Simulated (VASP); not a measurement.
# Band structure of VSe₂ by spin

VSe₂ (space group P3̄m1, No. 164); a = 3.515 Å and c = 5.994 Å. A rev-vdW-DF2+U calculation by VASP (9 × 9 × 5 k-points). The cell of 3 atoms carries a moment of 1.05 μB. Zero is the Fermi level, the same for both spins.

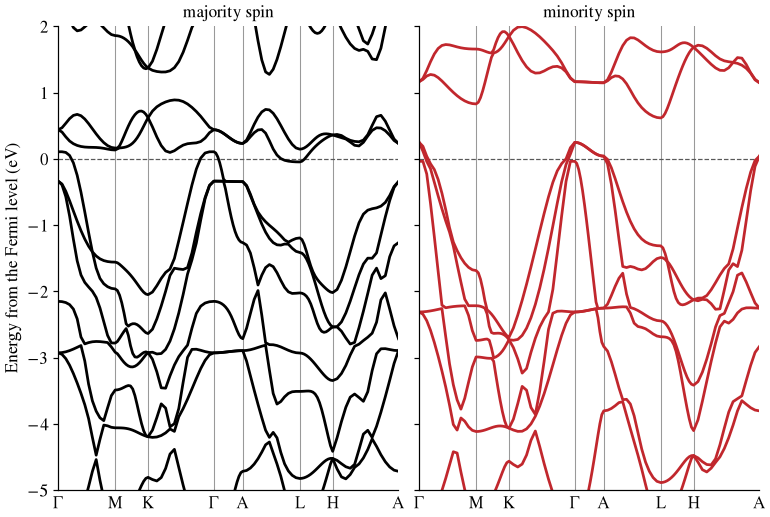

Two majority bands cross the Fermi level. Two minority bands cross the Fermi level. The bands are those of this one magnetic state; whether another order of the moments lies lower isn't tested here. Spin–orbit coupling isn't included.

Run time: 1.7 min on 2 MPI ranks of AMD EPYC 9R45 (Zen 5), shared host (VASP, SCF and bands, rev-vdW-DF2+U, spin-polarised, VSe2, 3 atoms, k-mesh 9×9×5, cutoff 400 eV).
